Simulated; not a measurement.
**ZnSe: how the settings move a relaxation**

Question: which choices in the input matter for ZnSe?

Method: reference: DFT, PBEsol, PAW with the program's default frozen-core files, scalar-relativistic; relaxation of cell and atoms.

**1. The structure to begin with**

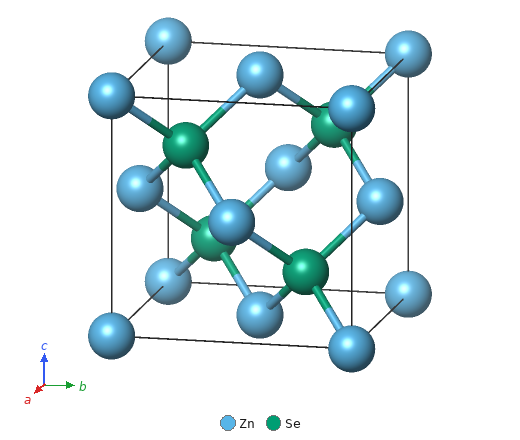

The starting structure, seen slightly off an axis (zinc blue, selenium teal). Atoms on the faces are drawn again on the opposite ones. The cell drawn here is the conventional one.

Structure file:

```
CELL_PARAMETERS angstrom
0.00000 2.81659 2.81659
2.81659 0.00000 2.81659
2.81659 2.81659 0.00000
ATOMIC_POSITIONS crystal
Zn 0.00000 0.00000 0.00000
Se 0.75000 0.75000 0.75000
```

**2. The reference run**

File input.yaml:

```yaml
crystal:
  lattice:
    - [0.0, 2.8165937352, 2.8165937352]
    - [2.8165937352, 0.0, 2.8165937352]
    - [2.8165937352, 2.8165937352, 0.0]
  atoms:
    - { symbol: Zn, position: [0.0, 0.0, 0.0] }
    - { symbol: Se, position: [0.75, 0.75, 0.75] }
kpoints:
  mp_grid: { grid: [8, 8, 8] }
scf:
  occupations: { method: fixed }
hamiltonian:
  xc: pbesol
  pseudopotentials: { kind: paw }
relax:
  f_tol: 0.002
  max_steps: 80
  cell: { p_target: 30 }
output:
  forces: true
  stress: true
```

On the command line:

```bash
$ dft run input.yaml --threads 1 --pin off --max-ram 2560MiB --backend cpu --events-out ev --progress --plain --runs-dir out
```

From the output:

```text
[...]
Basis set: ecut = 420 eV, 893 PW (Γ), exchange–correlation on 54×54×54 points (8 copies of the dense FFT grid, shifted against one another)
[...]
k-points: 29 of 512 (time reversal used)
[...]
SCF iter   1: F=—  HF=-8706.456924 eV  |F-HF|=—  |Δ(HF+E_count)|=         —  Δρ=3.95e-3  dr2=6.77e-3  ethr=1.77e-3  ⟨swp⟩=4.9  Hψ=2400  notcnv=0  defer=49
preconditioner: auto → none  [insulator: Δε(μ)=1.210 eV  Ē_g=11.904 eV  n_scr=14 (ndim 8)  ℏωp=23.6 eV  f_vac=0.112  ε∞_Penn≈4.9]
SCF iter   2: F=—  HF=-8706.454556 eV  |F-HF|=—  |Δ(HF+E_count)|=   2.37e-3  Δρ=9.91e-4  dr2=2.68e-4  ethr=2.42e-5  ⟨swp⟩=2.0  Hψ=1064  notcnv=0  defer=53
[...]
relax step   1: F+E_penalty+E_count = -8706.45448874 eV  Δ(F+E_penalty+E_count) = +0.000e0 eV  max|allowed force component| = 1.249e-16 eV/Å  Δτ_max = 0.0000 Å  P = +0.010 GPa  Ω = 44.689 Å³  (6 SCF iters, dr2 threshold 1.00e-7 eV, accepted)
[...]
Basis set: ecut = 420 eV, 749 PW (Γ), exchange–correlation on 54×54×54 points (8 copies of the dense FFT grid, shifted against one another)
[...]
relax step   2: F+E_penalty+E_count = -8706.22368805 eV  Δ(F+E_penalty+E_count) = +2.308e-1 eV  max|allowed force component| = 7.575e-17 eV/Å  Δτ_max = 0.0000 Å  P = +13.767 GPa  Ω = 38.467 Å³  energy of the carried Pulay correction = +2.187e-3 eV  (6 SCF iter
[...]
Basis set: ecut = 420 eV, 645 PW (Γ), exchange–correlation on 54×54×54 points (8 copies of the dense FFT grid, shifted against one another)
[...]
relax step   3: F+E_penalty+E_count = -8705.38773183 eV  Δ(F+E_penalty+E_count) = +8.360e-1 eV  max|allowed force component| = 4.163e-17 eV/Å  Δτ_max = 0.0000 Å  P = +38.944 GPa  Ω = 33.064 Å³  energy of the carried Pulay correction = +4.372e-3 eV  (6 SCF iter
[...]
Basis set: ecut = 420 eV, 701 PW (Γ), exchange–correlation on 54×54×54 points (8 copies of the dense FFT grid, shifted against one another)
[...]
relax step   4: F+E_penalty+E_count = -8705.75185057 eV  Δ(F+E_penalty+E_count) = -3.641e-1 eV  max|allowed force component| = 4.395e-17 eV/Å  Δτ_max = 0.0000 Å  P = +28.800 GPa  Ω = 34.800 Å³  energy of the carried Pulay correction = +3.637e-3 eV  (6 SCF iter
[...]
relax step   5: F+E_penalty+E_count = -8705.71028961 eV  Δ(F+E_penalty+E_count) = +4.156e-2 eV  max|allowed force component| = 3.701e-17 eV/Å  Δτ_max = 0.0000 Å  P = +29.995 GPa  Ω = 34.573 Å³  energy of the carried Pulay correction = +3.732e-3 eV  (4 SCF iter
Basis set: ecut = 420 eV, 645 PW (Γ), exchange–correlation on 50×50×50 points (8 copies of the dense FFT grid, shifted against one another)
[...]
SCF iter   7: F=-8705.707345 eV  HF=-8705.707345 eV  |F-HF|=0.00e0  |Δ(HF+E_count)|=  2.55e-11  Δρ=3.90e-8  dr2=2.34e-13  ethr=1.00e-12  ⟨swp⟩=4.9  Hψ=2147  notcnv=0
[...]
relax step   6: F+E_penalty+E_count = -8705.70734475 eV  Δ(F+E_penalty+E_count) = +2.945e-3 eV  max|allowed force component| = 3.469e-17 eV/Å  Δτ_max = 0.0000 Å  P = +29.961 GPa  Ω = 34.573 Å³  stress off target by 3.88e-2 GPa  SCF on the basis re-selected at 
[...]
SCF converged after 7 iterations
Free energy (F): -8705.707345 eV
[...]
E sigma→0 (E₀):  -8705.707345 eV
Fermi energy:    11.059334 eV
[...]
  P = ⅓ Tr σ = 29.9612 GPa (299.612 kbar)
--- Relaxed structure (5 steps of the walk, 5 accepted, 1 SCFs on fresh bases) ---
[...]
```

Wall time 12 s (1 thread of Arm Neoverse V1, shared host); peak memory 0.32 GiB.

**3. Changed: ecutrho_ratio 6**

Changes to input.yaml since step 2:

```diff
@@ -22 +22,3 @@
   stress: true
+basis:
+  ecutrho_ratio: 6
```

On the command line:

```bash
$ dft run input.yaml --threads 1 --pin off --max-ram 2560MiB --backend cpu --events-out ev --progress --plain --runs-dir out
```

Output, cut to the lines that bear on the results:

```text
[...]
Pseudopotentials: kind: paw
Pseudopotential: Zn, paw, valence charge 12, recommended cutoff 420 eV (normal), Zn.paw
Pseudopotential: Se, paw, valence charge 16, recommended cutoff 420 eV (normal), Se.paw
Functional definition: PBEsol
[...]
Crystal: 2 atoms, lattice volume = 44.689 Å³
Basis set: ecut = 420 eV, 893 PW (Γ), exchange–correlation on 72×72×72 points (8 copies of the dense FFT grid, shifted against one another)
Bands: 18, of which v1, the nominal top of the filled ones, is band 14 counted from 1 (13 counted from 0)
Symmetry: 24 space group operations
Space group: F-43m (ITA 216), of the structure as read, at distance tolerance 3.5e-5 Å
k-points: 29 of 512 (time reversal used)
[...]
SCF iter   1: F=—  HF=-8706.456909 eV  |F-HF|=—  |Δ(HF+E_count)|=         —  Δρ=3.95e-3  dr2=6.77e-3  ethr=1.77e-3  ⟨swp⟩=4.9  Hψ=2400  notcnv=0  defer=49
[...]
relax step   1: F+E_penalty+E_count = -8706.45447294 eV  Δ(F+E_penalty+E_count) = +0.000e0 eV  max|allowed force component| = 1.318e-16 eV/Å  Δτ_max = 0.0000 Å  P = +0.010 GPa  Ω = 44.689 Å³  (6 SCF iters, dr2 threshold 1.00e-7 eV, accepted)
[...]
relax step   5: F+E_penalty+E_count = -8705.71030120 eV  Δ(F+E_penalty+E_count) = +4.156e-2 eV  max|allowed force component| = 3.816e-17 eV/Å  Δτ_max = 0.0000 Å  P = +29.995 GPa  Ω = 34.573 Å³  energy of the carried Pulay correction = +3.756e-3 eV  (4 SCF iters, dr2 threshold 2.00e-7 eV, accepted)
[...]
relax step   6: F+E_penalty+E_count = -8705.70734469 eV  Δ(F+E_penalty+E_count) = +2.957e-3 eV  max|allowed force component| = 6.129e-17 eV/Å  Δτ_max = 0.0000 Å  P = +29.961 GPa  Ω = 34.573 Å³  stress off target by 3.93e-2 GPa  SCF on the basis re-selected at this cell (its energy is not [...]
SCF converged after 7 iterations
Free energy (F): -8705.707345 eV
[...]
E sigma→0 (E₀):  -8705.707345 eV
Fermi energy:    11.059290 eV
[...]
--- Forces (eV/Å), atoms counted from 1 ---
  atom   1  Zn    -0.00000000    -0.00000000     0.00000000
  atom   2  Se     0.00000000    -0.00000000    -0.00000000
[...]
--- Stress (GPa, compression-positive) ---
       29.960749       0.000000       0.000000
        0.000000      29.960749       0.000000
        0.000000       0.000000      29.960749
  P = ⅓ Tr σ = 29.9607 GPa (299.607 kbar)
--- Relaxed structure (5 steps of the walk, 5 accepted, 1 SCFs on fresh bases) ---
  F+E_penalty+E_count = -8705.70734469 eV   max|allowed force component| = 6.129e-17 eV/Å   (the final SCF, on the basis selected at the relaxed cell)
  cell:  # Å, volume = 34.5733 Å³
    - [4.395664777079221e-34, 2.5856541961471757, 2.5856541961471757]
    - [2.5856541961471757, 4.745110551184748e-33, 2.5856541961471757]
    - [2.5856541961471757, 2.5856541961471757, 9.643036883582977e-33]
  atoms:
    - { symbol: Zn, position: [1.4352253417551347e-33, -1.514999653554924e-33, -1.675972818436641e-33] }
    - { symbol: Se, position: [0.7500000000000001, 0.7500000000000001, 0.7500000000000001] }
```

Run time: 13 s. Hardware: 1 thread of Arm Neoverse V1, shared host; peak memory 0.35 GiB.

Changing the numerical grids hardly moves the energy: 0.0 meV/atom.

**4. Comparison**

```
               run     ending  energy change  pressure (GPa)  gap (eV)  force (eV/Å)  cycles  time
         reference  converged              0            30.0      2.08          0.00      35  12 s
1: ecutrho_ratio 6  converged   0.0 meV/atom            30.0      2.08          0.00      35  13 s
```

What this shows: Changing the numerical grids hardly moves the energy: 0.0 meV/atom.
